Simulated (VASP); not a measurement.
# Core-hole spectrum of SiC, part 5 of 5

Aim: an X-ray absorption edge of SiC by the supercell core-hole method. The cell has space group P6_3mc, a computed entry that need not be the common form of this compound. The start is a computed cell from the Materials Project.

VASP 6.6.1, plane waves and PAW; the level of theory is named at each step.

So far. Step 4 (K edge, Wyckoff site Si a, full hole): The smoothed xx curve reaches a tenth of its top at about 1796 eV. Step 5 (K edge, Wyckoff site Si a, half hole): The smoothed xx curve reaches a tenth of its top at about 1797 eV.

**6. K edge, Wyckoff site Si a, no hole (continued)**

Level of this step: supercell core-hole method, r2SCAN, no hole; plane waves and PAW (Si, Si, C) (VASP).

Parts of OUTCAR (step 6):

```text
   NELECT =     288.0000    total number of electrons

 the core state eigenenergies are
   1-  1s  -1798.2141  2s   -133.1505  2p    -88.7784
   2-  1s  -1798.2141  2s   -133.1505  2p    -88.7784
   3-  1s  -1798.2141  2s   -133.1505  2p    -88.7784
   4-  1s  -1798.2141  2s   -133.1505  2p    -88.7784
   5-  1s  -1798.2141  2s   -133.1505  2p    -88.7784
   6-  1s  -1798.2141  2s   -133.1505  2p    -88.7784
   7-  1s  -1798.2141  2s   -133.1505  2p    -88.7784
   8-  1s  -1798.2141  2s   -133.1505  2p    -88.7784
   9-  1s  -1798.2141  2s   -133.1505  2p    -88.7784
  10-  1s  -1798.2141  2s   -133.1505  2p    -88.7784
  11-  1s  -1798.2141  2s   -133.1505  2p    -88.7784
  12-  1s  -1798.2141  2s   -133.1505  2p    -88.7784
  13-  1s  -1798.2141  2s   -133.1505  2p    -88.7784
  14-  1s  -1798.2141  2s   -133.1505  2p    -88.7784
  15-  1s  -1798.2141  2s   -133.1505  2p    -88.7784
  16-  1s  -1798.2141  2s   -133.1505  2p    -88.7784
  17-  1s  -1798.2141  2s   -133.1505  2p    -88.7784
  18-  1s  -1798.2141  2s   -133.1505  2p    -88.7784
  19-  1s  -1798.2463  2s   -133.1880  2p    -88.8156
  20-  1s  -1798.2463  2s   -133.1880  2p    -88.8156
  21-  1s  -1798.2463  2s   -133.1880  2p    -88.8156
  22-  1s  -1798.2463  2s   -133.1880  2p    -88.8156
  23-  1s  -1798.2463  2s   -133.1880  2p    -88.8156
  24-  1s  -1798.2463  2s   -133.1880  2p    -88.8156
  25-  1s  -1798.2463  2s   -133.1880  2p    -88.8156
[...]
71-  1s   -264.7801
  72-  1s   -264.7801

 E-fermi :   8.3833

 k-point     1 :       0.0000    0.0000    0.0000
  band No.  band energies     occupation
    ...
    140       7.4801      2.00000
    141       7.4801      2.00000
    142       8.0424      2.00000
    143       8.0953      2.00000
    144       8.0953      2.00000
    145      11.5376      0.00000
    146      11.5376      0.00000
    147      11.5376      0.00000
    148      11.5376      0.00000
    149      11.5376      0.00000
    ...

  Total       -3.2410858     -3.2410858     -3.7015868     -0.0000000      0.0000000      0.0000000
  in kB       -6.9933350     -6.9933350     -7.9869642     -0.0000000      0.0000000      0.0000000
  external PRESSURE =      -7.3245447 kB  Pullay stress =       0.0000000 kB

 POSITION                                       TOTAL-FORCE (eV/Angst)
 -----------------------------------------------------------------------------------
      0.00000      0.00000      1.89222         0.000000      0.000000      0.001668
     -1.53785      2.66363      1.89222        -0.000000     -0.000002      0.001669
     -3.07569      5.32726      1.89222        -0.000002      0.000001      0.001669
      3.07569      0.00000      1.89222        -0.000002      0.000001      0.001669
      1.53785      2.66363      1.89222         0.000000     -0.000002      0.001669
     -0.00000      5.32726      1.89222         0.000000     -0.000000      0.001671
      6.15139      0.00000      1.89222         0.000002      0.000001      0.001669
      4.61354      2.66363      1.89222         0.000000      0.000000      0.001668
      3.07569      5.32726      1.89222         0.000002      0.000001      0.001669
      0.00000      0.00000      6.92754        -0.000000      0.000000      0.001668
     -1.53785      2.66363      6.92754        -0.000000      0.000000      0.001668
     -3.07569      5.32726      6.92754        -0.000000     -0.000000      0.001668
      3.07569      0.00000      6.92754         0.000000      0.000000      0.001668
      1.53785      2.66363      6.92754         0.000000      0.000000      0.001668
     -0.00000      5.32726      6.92754        -0.000000      0.000000      0.001668
      6.15139      0.00000      6.92754        -0.000000      0.000000      0.001668
      4.61354      2.66363      6.92754         0.000000     -0.000000      0.001670
      3.07569      5.32726      6.92754         0.000000     -0.000000      0.001668
      0.00000      1.77575      4.40935         0.000000      0.000001      0.005745
     -1.53785      4.43938      4.40935        -0.000000     -0.000000      0.005746
     -3.07569      7.10301      4.40935         0.000001     -0.000000      0.005745
      3.07569      1.77575      4.40935        -0.000001     -0.000000      0.005745
      1.53785      4.43938      4.40935         0.000000     -0.000000      0.005746
     -0.00000      7.10301      4.40935         0.000000      0.000000      0.005746
[...]
-----------------------------------------------------------------------------------
    total drift:                               -0.000003     -0.000005     -0.005528

  FREE ENERGIE OF THE ION-ELECTRON SYSTEM (eV)
  ---------------------------------------------------
  free  energy   TOTEN  =      -695.9155989418 eV

  energy  without entropy=     -695.9155989418  energy(sigma->0) =     -695.91559894

[... 8 parts as in an earlier step ...]

[... 5 further parts left out ...]
```

Numbers from this step:

```
free energy (TOTEN) : -695.9156 eV
Fermi energy        : 8.383 eV
pressure            : -0.7325 GPa
```

Smoothed further by a Gaussian, to a width of roughly 2 to 2.4 eV in all; heights scale with one over the cell volume; the energy axis is the program's own, and the fall at its high end is where NBANDS ends. Table of imaginary dielectric function times 10^5 by photon energy; read off at these points:

| photon energy (eV) | xx | zz |
| --- | --- | --- |
| 1795.00 | 2.6e-4 | 4.5e-4 |
| 1797.50 | 0.0277 | 0.0310 |
| 1800.00 | 0.128 | 0.147 |
| 1802.50 | 0.310 | 0.336 |
| 1803.65 | 0.398 | 0.318 |
| 1805.00 | 0.311 | 0.255 |
| 1807.50 | 0.307 | 0.249 |
| 1810.00 | 0.205 | 0.241 |
| 1812.50 | 0.109 | 0.221 |
| 1815.00 | 0.104 | 0.126 |
| 1817.50 | 0.470 | 0.342 |
| 1818.14 | 0.460 | 0.368 |
| 1820.00 | 0.290 | 0.298 |
| 1822.50 | 0.203 | 0.192 |
| 1825.00 | 0.151 | 0.172 |
| 1827.50 | 0.0200 | 0.0166 |
| 1830.00 | 2.0e-5 | 1.3e-5 |

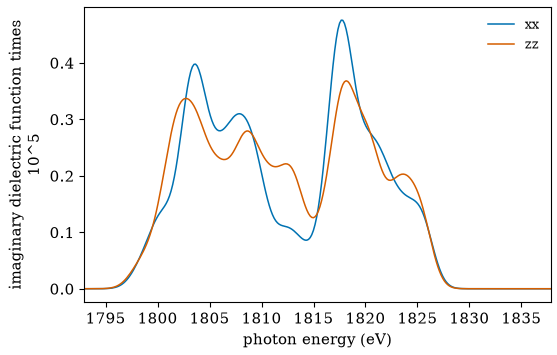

Imaginary dielectric function times 10^5 against photon energy.

The smoothed xx curve reaches a tenth of its top at about 1798 eV.

**7. Summary**

This step: supercell core-hole method, r2SCAN; plane waves and PAW (VASP 6.6.1).

This step runs nothing: it gathers the runs above.

Core-hole runs:

| site | hole | cost (core minutes) |
| --- | --- | --- |
| Si a | full hole | 58.68 |
| Si a | half hole | 59.88 |
| Si a | no hole | 61.35 |

**8. Summary of results**

```yaml
k_edge_of_si_a_full_hole: xx reaches a tenth of its top at 1796.5 eV on the program's axis; share within the next 5 eV of the next 20 eV: 34 %
k_edge_of_si_a_half_hole: xx reaches a tenth of its top at 1797.3 eV on the program's axis; share within the next 5 eV of the next 20 eV: 25 %
k_edge_of_si_a_no_hole: xx reaches a tenth of its top at 1798.1 eV on the program's axis; share within the next 5 eV of the next 20 eV: 19 %
```

In words: The Si K edge, for light polarised along x, reaches a tenth of its top at 1796.5 eV on the program's axis. That mark passes over any weaker pre-edge, and only dipole transitions enter. In the charged run (full hole) weight just under or at the onset may be a state bound to the hole or the highest filled band counted as a final state; this wasn't checked, so onset and share of that run are in doubt. In the charged run (half hole) weight just under or at the onset may be a state bound to the hole or the highest filled band counted as a final state; this wasn't checked, so onset and share of that run are in doubt. Share of the first 20 eV of absorption that lies within 5 eV of the onset: 19 % with no hole, 25 % with half hole and 34 % with full hole. The hole draws weight to the edge. One site of the element was run (Wyckoff letter a). With 72 atoms and a 2×2×2 mesh the peak shapes still carry the imprint of the mesh. The fall at the high end is where NBANDS ends. The other core electrons stay frozen, so neither the program's energy axis nor the change of TOTEN is an excitation energy; spectra are aligned at the onset when set beside measurement. Not tabulated here, as repeats of values shown or as unfit to read for their mesh, reference level or band range: gaps (K edge, relaxation, supercell without a hole); pressures of a box with vacuum or a charge (K edge).

Wall times in the study that this comes from, which may hold more runs than are used here (VASP, SiC), all on 8 MPI ranks of AMD EPYC 9R45 (Zen 5), shared host:

| run | level | atoms | k-mesh | cutoff | runs | wall time |
| --- | --- | --- | --- | --- | --- | --- |
| relaxation of atoms | PBE | 8 | 8×8×2 | 520 eV | 1 | 4.2 s |
| SCF | r2SCAN | 72 | 2×2×2 | 400 eV | 1 | 97 s |
| SCF and core-level spectrum, with a core hole | r2SCAN | 72 | 2×2×2 | 400 eV | 2 | 7.3 to 7.5 min each |
| SCF and core-level spectrum | r2SCAN | 72 | 2×2×2 | 400 eV | 1 | 7.7 min |

[Lines on the potential files, build, host, timing and source positions are cut from VASP's logs without a mark.]

[Logs are printed without paths, hosts, clocks, repeated set-up lines and the standing remarks that a program may print on its own settings, such as how far it seeks lower states.]

[Hosts, paths, dates, database ids (printed as entryN), source tags and the programs' standing remarks are cut or masked in the printed files.]
